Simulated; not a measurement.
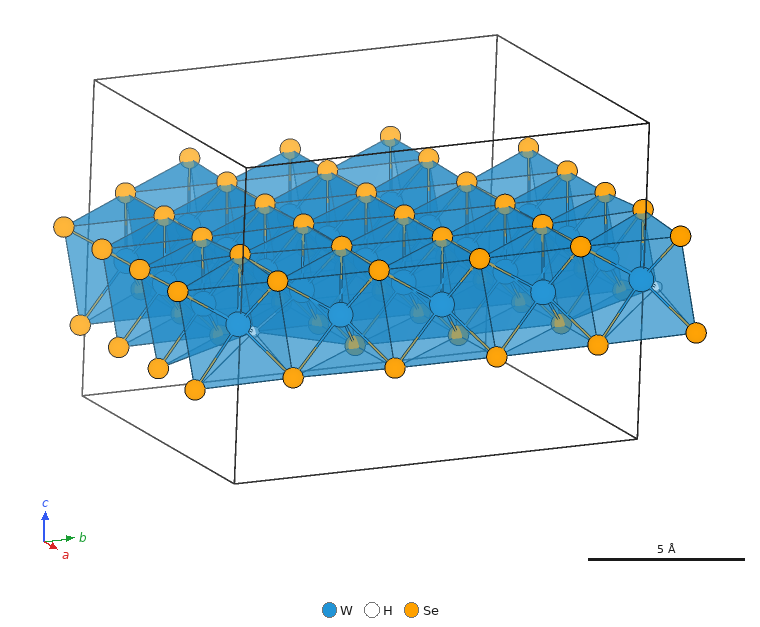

Figure 1. The input geometry (polyhedral view of the cell of the calculation, with the vacuum cut short, seen slightly off an axis; polyhedra are completed across the faces of the cell). An atom can appear more than once, as a periodic image.

Run report: W16HSe31, single-point calculation (part 1 of 2)

System: W16HSe31 (defect cell, 48 atoms in the cell).
Method: DFT PBE, scalar-relativistic, plane waves, PAW, spin-polarised.

The structure derives from a Materials Project entry.

### Input
```yaml
crystal:
  lattice:
    - [-6.635875, 11.493672, 1.0e-06]
    - [6.635876, 11.493672, 2.0e-06]
    - [1.658969, 2.873418, -16.658142]
  atoms:
    - { symbol: W, position: [0.5013738399, 0.0009151935, -0.002758534] }
    - { symbol: W, position: [0.5027707711, 0.2500760393, -0.0003283451] }
    - { symbol: W, position: [0.7593665548, -0.0007901653, 0.0019944194], spin: 0.05 }
    - { symbol: W, position: [-0.0081826375, -0.0020479544, 0.0024076393], spin: 0.08 }
    - { symbol: W, position: [-0.002707972, 0.2495962357, -0.000377844] }
    - { symbol: W, position: [-0.0003118729, 0.5005221837, -0.0019716688] }
    - { symbol: W, position: [-0.0004332858, 0.7514161337, -0.000190955] }
    - { symbol: W, position: [0.2485286079, 0.0007484685, -0.0026532811] }
    - { symbol: W, position: [0.2501680463, 0.2500919933, -0.0022515431] }
    - { symbol: W, position: [0.2501801563, 0.5005113694, -0.0019279806] }
    - { symbol: W, position: [0.5006303289, 0.4997620097, -0.001797774] }
    - { symbol: W, position: [0.4997485367, 0.7510655033, -0.0033200391] }
    - { symbol: W, position: [0.7502275478, 0.2468040664, 0.0052574063], spin: 0.23 }
    - { symbol: W, position: [0.7497837646, 0.4998193893, -0.0018112395] }
    - { symbol: W, position: [0.7507608142, 0.7519923469, -0.0027737067] }
    - { symbol: W, position: [0.2479878599, 0.7517924252, -0.0026543547] }
    - { symbol: H, position: [0.8315687057, 0.0991556213, 0.9497549142], spin: 0.2 }
    - { symbol: Se, position: [0.333171085, 0.1093461421, 0.896835916] }
    - { symbol: Se, position: [0.335756802, 0.3575862297, 0.8982242357] }
    - { symbol: Se, position: [0.333379895, 0.6087040746, 0.8972790278] }
    - { symbol: Se, position: [0.5918763316, 0.1078813638, 0.8999517508] }
    - { symbol: Se, position: [0.5899046671, 0.3533620166, 0.8994936777] }
    - { symbol: Se, position: [0.8314210073, 0.3530680527, 0.8997501563] }
    - { symbol: Se, position: [0.8334663744, 0.6087061335, 0.8972577063] }
    - { symbol: Se, position: [0.8355882057, 0.8632818371, 0.898162825] }
    - { symbol: Se, position: [0.0754426773, 0.1071325087, 0.9001051721] }
    - { symbol: Se, position: [0.0818967838, 0.3574559064, 0.8982526142] }
    - { symbol: Se, position: [0.0827440763, 0.6099338587, 0.8981172768] }
    - { symbol: Se, position: [0.0769733357, 0.863149887, 0.8980548] }
    - { symbol: Se, position: [0.3317677815, 0.8598719008, 0.8964522011] }
    - { symbol: Se, position: [0.5837453476, 0.6080458459, 0.8969660097] }
    - { symbol: Se, position: [0.5840599736, 0.8599004686, 0.8964247261] }
    - { symbol: Se, position: [0.8328339828, 0.0573799873, 0.1083296451] }
    - { symbol: Se, position: [0.3338812775, 0.0579580638, 0.0975161502] }
    - { symbol: Se, position: [0.3335795791, 0.3082022565, 0.0986549633] }
    - { symbol: Se, position: [0.3330028577, 0.559751588, 0.0980233228] }
    - { symbol: Se, position: [0.5860476641, 0.0569062319, 0.0990747037] }
    - { symbol: Se, position: [0.5813668343, 0.3102635071, 0.1021355129] }
    - { symbol: Se, position: [0.8326735983, 0.3100655408, 0.1018723082] }
    - { symbol: Se, position: [0.8325508042, 0.5599033234, 0.0979187669] }
    - { symbol: Se, position: [0.8323423278, 0.80874322, 0.1005580437] }
    - { symbol: Se, position: [0.0825051737, 0.0566758239, 0.0992667593] }
    - { symbol: Se, position: [0.0832889369, 0.3081243134, 0.0985461967] }
    - { symbol: Se, position: [0.0837902792, 0.5575069831, 0.0991421914] }
    - { symbol: Se, position: [0.0842471762, 0.8081403015, 0.1010140998] }
    - { symbol: Se, position: [0.332848465, 0.8093012861, 0.0973739945] }
    - { symbol: Se, position: [0.5827203694, 0.5598915795, 0.0981237803] }
    - { symbol: Se, position: [0.5834242995, 0.8093783549, 0.0972211806] }
magnetization:
  spin_polarized: true
basis:
  ecutwfc: 420
  fft_grid_basis: typed
kpoints:
  mp_grid: { grid: [1, 1, 1] }
hamiltonian:
  xc: pbe
  pseudopotentials: { kind: paw }
scf:
  occupations: { method: gaussian, width: 0.05 }
output:
  forces: true
  stress: false
  eigenvalues: true
  bader: true
  write_density: true
  volumetric_format: npy
  populations: true
```

Command:
```bash
dft run input.yaml --threads 8 --pin off --max-ram 16384MiB --backend cpu --events-out ev --progress --plain --runs-dir out
```

### Output
```
Engine: dft, x86_64-unknown-linux-gnu
Pseudopotentials: kind: paw
Pseudopotential: W, paw, valence charge 14, recommended cutoff 420 eV (normal), W.paw
Pseudopotential: H, paw, valence charge 1, recommended cutoff 420 eV (normal), H.paw
Pseudopotential: Se, paw, valence charge 16, recommended cutoff 420 eV (normal), Se.paw
Functional definition: PBE
  parameter kappa = 0.804
  parameter beta = 0.06672455060314922
  exchange = pbe_x(kappa = kappa, mu = beta*pi^2/3)
  correlation = pbe_c(beta = beta)
Crystal: 48 atoms, lattice volume = 2541.052 Å³
Basis set: ecut = 420 eV, 49711 PW (Γ), exchange–correlation on 180×180×240 points (8 copies of the dense FFT grid, shifted against one another)
Bands: 433, of which v1, the nominal top of the filled ones, is band 361 counted from 1 (360 counted from 0)
Symmetry: 1 space group operations
Space group: P1 (ITA 1), of the structure as read, at distance tolerance 1.4e-4 Å
Magnetic group: BNS 1.1 (UNI 1), of the structure as read, at distance tolerance 1.4e-4 Å
k-points: 1
Non-local potential: W, projectors of the file, l = 0: 3, l = 1: 2, l = 2: 2, l = 3: 1
Non-local potential: H, projectors of the file, l = 0: 2, l = 1: 1
Non-local potential: Se, projectors of the file, l = 0: 2, l = 1: 2, l = 2: 3, l = 3: 1
PAW form: soft (Blöchl's): semilocal exchange-correlation on the pseudo side does not see the compensation charge
PAW one-centre angular grid: W, 590 points (default); XC on 64 Gauss nodes
PAW one-centre angular grid: H, 110 points (default); XC on 64 Gauss nodes
PAW one-centre angular grid: Se, 590 points (default); XC on 64 Gauss nodes
Initial density: superposition of atomic densities (neutral atoms: chi_scale 0, normalization atom)
Starting moments: Σ|m| = 0.56 μB on 4 of 48 sites
Initial wavefunctions: pseudopotential atomic-orbital guess
Functional: x = pbe(κ = 0.804, μ = 0.2195149727645171), c = pbe(β = 0.06672455060314922)
iter 1 solved again at ethr=2.23e-3 eV; its pass at ethr=3.10e-3 eV (dr2=1.61e1 eV) is discarded
SCF iter   1: F=—  HF=-335743.912490 eV  |F-HF|=—  |Δ(HF+E_count)|=         —  Δρ=1.09e-2 (↑1.05e-2 ↓1.09e-2)  dr2=1.61e1  dr2_m=4.61e-2  M=0.972 μB ∫|m|=1.048 μB  β_m=0.30  ethr=2.23e-3  ⟨swp⟩=2.0  Hψ=4317  notcnv=0
Mixer restart at iter 1: flushing history
preconditioner: auto → Resta (q_TF=auto, 2.212 Å⁻¹)  ε∞=3.1  [insulator: Δε(μ)=0.155 eV  Ē_g=8.640 eV  σ=0.050 eV  W_gap=0.97  n_scr=456 (ndim 8)  ℏωp=12.4 eV  f_vac=0.595  D(μ)=2.02/eV (n_scr^D=2)  ε∞_Penn≈3.1  vacuum switching on, ρ_ref=5.4e-3 e/Å³]
spin=Collinear: Resta preconditioning applied to the charge; magnetization (m = ρ↑ − ρ↓) channel mixes plain (no charge-response kernel on spin).
SCF iter   2: F=—  HF=-335741.191921 eV  |F-HF|=—  |Δ(HF+E_count)|=    2.72e0  Δρ=7.63e-3 (↑7.28e-3 ↓7.63e-3)  dr2=7.01e0  dr2_m=3.06e-2  M=0.995 μB ∫|m|=1.169 μB  β_m=0.58  ethr=2.23e-3  ⟨swp⟩=2.5  Hψ=1123  notcnv=0
SCF iter   3: F=—  HF=-335739.572223 eV  |F-HF|=—  |Δ(HF+E_count)|=    1.62e0  Δρ=1.54e-3 (↑1.52e-3 ↓1.54e-3)  dr2=3.94e-1  dr2_m=2.12e-3  M=1.000 μB ∫|m|=1.228 μB  β_m=0.62  ethr=9.73e-4  ⟨swp⟩=2.0  Hψ=1736  notcnv=0  defer=77
SCF iter   4: F=—  HF=-335739.592575 eV  |F-HF|=—  |Δ(HF+E_count)|=   2.04e-2  Δρ=1.19e-3 (↑1.18e-3 ↓1.19e-3)  dr2=5.88e-1  dr2_m=4.43e-4  M=1.000 μB ∫|m|=1.219 μB  β_m=0.62  ethr=5.47e-5  ⟨swp⟩=3.0  Hψ=1176  notcnv=0  defer=127
SCF iter   5: F=—  HF=-335739.550470 eV  |F-HF|=—  |Δ(HF+E_count)|=   4.21e-2  Δρ=4.32e-4 (↑4.24e-4 ↓4.32e-4)  dr2=6.70e-2  dr2_m=1.18e-4  M=1.000 μB ∫|m|=1.232 μB  β_m=0.56  ethr=5.47e-5  ⟨swp⟩=2.0  Hψ=1099  notcnv=0  defer=127
SCF iter   6: F=—  HF=-335739.547335 eV  |F-HF|=—  |Δ(HF+E_count)|=   3.13e-3  Δρ=1.79e-4 (↑1.74e-4 ↓1.79e-4)  dr2=6.18e-3  dr2_m=2.48e-5  M=1.000 μB ∫|m|=1.237 μB  β_m=0.61  ethr=9.30e-6  ⟨swp⟩=2.0  Hψ=1081  notcnv=0  defer=127
SCF iter   7: F=—  HF=-335739.548494 eV  |F-HF|=—  |Δ(HF+E_count)|=   1.16e-3  Δρ=1.22e-4 (↑1.16e-4 ↓1.22e-4)  dr2=5.27e-3  dr2_m=4.81e-6  M=1.000 μB ∫|m|=1.241 μB  β_m=0.53  ethr=8.58e-7  ⟨swp⟩=2.0  Hψ=1147  notcnv=0  defer=127
SCF iter   8: F=—  HF=-335739.548331 eV  |F-HF|=—  |Δ(HF+E_count)|=   1.64e-4  Δρ=4.37e-5 (↑4.37e-5 ↓4.29e-5)  dr2=5.49e-4  dr2_m=9.35e-7  M=1.000 μB ∫|m|=1.243 μB  β_m=0.49  ethr=7.31e-7  ⟨swp⟩=2.0  Hψ=1149  notcnv=0  defer=127
SCF iter   9: F=—  HF=-335739.548323 eV  |F-HF|=—  |Δ(HF+E_count)|=   7.94e-6  Δρ=1.88e-5 (↑1.88e-5 ↓1.84e-5)  dr2=9.80e-5  dr2_m=2.93e-7  M=1.000 μB ∫|m|=1.244 μB  β_m=0.46  ethr=7.62e-8  ⟨swp⟩=2.0  Hψ=1083  notcnv=0  defer=127
SCF iter  10: F=—  HF=-335739.548325 eV  |F-HF|=—  |Δ(HF+E_count)|=   2.14e-6  Δρ=9.73e-6 (↑9.63e-6 ↓9.73e-6)  dr2=1.25e-5  dr2_m=1.52e-7  M=1.000 μB ∫|m|=1.245 μB  β_m=0.52  ethr=1.36e-8  ⟨swp⟩=2.0  Hψ=1087  notcnv=0  defer=127
SCF iter  11: F=—  HF=-335739.548330 eV  |F-HF|=—  |Δ(HF+E_count)|=   4.85e-6  Δρ=5.99e-6 (↑5.99e-6 ↓5.82e-6)  dr2=8.88e-6  dr2_m=4.71e-8  M=1.000 μB ∫|m|=1.245 μB  β_m=0.51  ethr=1.73e-9  ⟨swp⟩=2.0  Hψ=1149  notcnv=0  defer=127
SCF iter  12: F=—  HF=-335739.548331 eV  |F-HF|=—  |Δ(HF+E_count)|=   1.03e-6  Δρ=3.43e-6 (↑3.43e-6 ↓3.38e-6)  dr2=3.82e-6  dr2_m=1.52e-8  M=1.000 μB ∫|m|=1.245 μB  β_m=0.45  ethr=1.23e-9  ⟨swp⟩=2.0  Hψ=1085  notcnv=0  defer=127
SCF iter  13: F=—  HF=-335739.548331 eV  |F-HF|=—  |Δ(HF+E_count)|=   2.28e-7  Δρ=1.26e-6 (↑1.26e-6 ↓1.19e-6)  dr2=2.50e-7  dr2_m=4.04e-9  M=1.000 μB ∫|m|=1.245 μB  β_m=0.49  ethr=5.30e-10  ⟨swp⟩=2.0  Hψ=978  notcnv=0  defer=127
SCF iter  14: F=—  HF=-335739.548331 eV  |F-HF|=—  |Δ(HF+E_count)|=   1.66e-7  Δρ=5.99e-7 (↑4.62e-7 ↓5.99e-7)  dr2=5.84e-8  dr2_m=1.02e-9  M=1.000 μB ∫|m|=1.246 μB  β_m=0.51  ethr=3.47e-11  ⟨swp⟩=2.5  Hψ=1160  notcnv=0  defer=127
SCF iter  15: F=-335739.548331 eV  HF=-335739.548331 eV  |F-HF|=4.66e-10  |Δ(HF+E_count)|=   4.02e-8  Δρ=3.52e-7 (↑3.52e-7 ↓2.58e-7)  dr2=1.85e-8  dr2_m=3.89e-10  M=1.000 μB ∫|m|=1.246 μB  ethr=8.10e-12  ⟨swp⟩=13.0  Hψ=3655  notcnv=0
SCF 1 converged in 15 iterations: F = -335739.548331 eV  dr2 = 1.85e-8
  greatest PAW one-centre occupation: 1.000 electrons in one spin orbital (limit 2), on the Se atom at site 37 (counted from 0), in its partial waves of l = 2
```

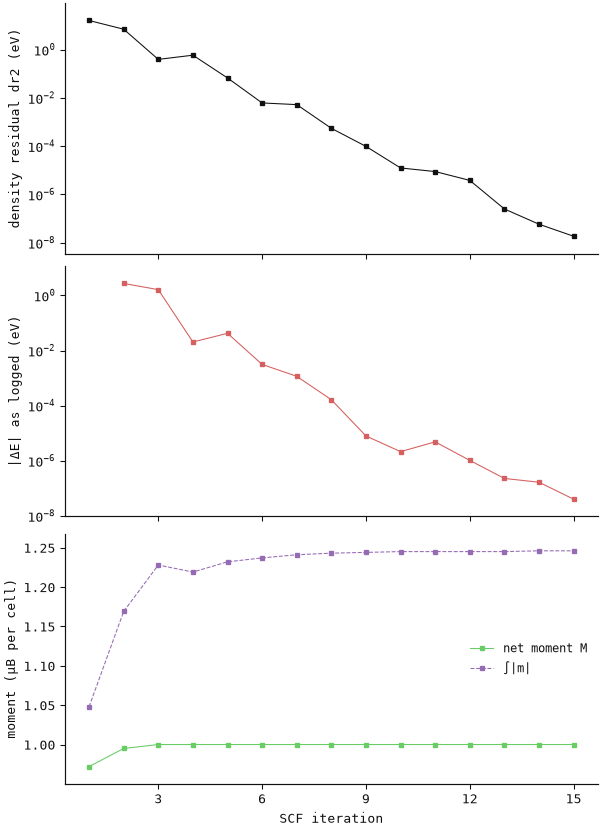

Figure 2. Convergence of the self-consistent field: density residual dr2, size of the energy change and magnetic moment against the SCF iteration. The residual falls almost steadily, with no more than small rises. The net moment stays at 1.0 μB per cell.

```
SCF converged after 15 iterations
Magnetization: 1.0000 μB (361.0000 up, 360.0000 down)
Absolute magnetization: 1.2477 μB (∫|ρ↑−ρ↓|, with the PAW one-centre terms)
Spin contamination: 0.0060 ħ² per cell (⟨S²⟩ above its minimum at these occupations)
Per-site moments (μB) at R_I (Å): [(0.00012032916684613959, 1.0466575428436182), (0.00041738874248487874, 1.0436522481511177), (0.0547961693579896, 0.8362871596438864), (0.07839063001219672, 0.8426246783824504), (-0.0036605889604171683, 1.0440337121117096), (0.004266689617526695, 1.0483744745172339), (0.012712559474095466, 1.0449206468931396), (1.3353147518350978e-6, 1.0465049931130674), (0.014697801151966847, 1.0480100145963165), (0.0028551976366717052, 1.0483363484980313), (0.003265542004137745, 1.0487627378233895), (0.0068193236234389285, 1.050482948718679), (0.23050914711482337, 0.8555269650745444), (0.002743135452901021, 1.0483346280188899), (0.0012463668750974726, 1.049572947312173), (0.0017941170848780118, 1.049862952783608), (0.02322593462158233, 0.8362871596438864), (0.0034870456023406247, 1.0488329668285732), (-0.0005983170576996768, 1.050577784976304), (0.0002564018751084132, 1.0490741976331874), (0.009801885544779456, 1.047992814218145), (0.002675517950005363, 1.0436522481511177), (0.0032424917606065215, 1.0440337121117096), (0.0006230800586389831, 1.049070912939196), (0.002813440262207482, 1.0454019366634044), (0.009496210929620927, 1.0478616063624722), (-0.0006604257190305663, 1.050707440949077), (0.0007813671501417419, 1.0497290611421932), (0.0019877595225745877, 1.0449206468931396), (0.00018134713231336447, 1.0492006566680843), (0.0010564422715261214, 1.0504725381309943), (0.00012576071600797713, 1.0492722832465378), (-0.006548319987110253, 1.0476513276039923), (0.001797694436432832, 1.0480100145963165), (-0.0006184815513433248, 1.0515631395980194), (0.00032365712103635236, 1.0483363484980313), (0.019678399559559558, 1.0504373150997242), (0.0030059905445756954, 1.0413529378077622), (0.004677499630064228, 1.0437900822902848), (0.0005336985061236334, 1.0483744745172339), (0.0009581585142197435, 1.0391249619962926), (0.018981440357147057, 1.0504128798262007), (-0.0005996707650053186, 1.051537313580765), (-0.0005445060969315544, 1.0510409913184222), (-0.0011582283393234733, 1.036906823936331), (-0.00036268312781389254, 1.0465049931130674), (-0.0003247207377505469, 1.0483346280188899), (-0.00030704688628161624, 1.0466575428436182)]
Free energy (F): -335739.548331 eV
Harris-Foulkes:  -335739.548331 eV  (|F-HF|=4.66e-10)
Internal energy: -335739.548331 eV  (E = F + TS)
E sigma→0 (E₀):  -335739.548331 eV
Entropy (-TS):   -0.000000 eV (-0.000 meV/atom)
Fermi energy:    2.445061 eV
--- Per-component energies (eV) ---
  E_band       = -21089.406104
  E_kinetic    = 10889.686631
  E_local      = -494233.060893  (includes V_loc(G=0)·N_el)
  E_nonlocal   = -18439.473549
  E_hartree    = 241400.109425
  E_xc         = -7510.868959
  E_vxc        = -6876.868042  (∫ρ·V_xc dr)
  E_paw        = -196259.264628  (= ΣΔE_a)
  E_vpaw       = 4770.126556  (= ΣTr[D̂ρ^β])
  E_aug_tail   = -0.020432  (compensation charges beyond the density's cutoff)
  E_ewald      = 128413.344073
  E_smearing   = -0.000000  (= −TS)
  E_closure    = 0.000000  (closes the sum)
  Σ components = -335739.548331   (vs F -335739.548331, Δ=0.00e0)
```

The run behind this (48 atoms in its input) took 82 s of wall time on 8 threads of Intel Xeon 6975P-C (Granite Rapids), with a peak memory of 5.8 GiB. The host was shared, and the program was a development build.
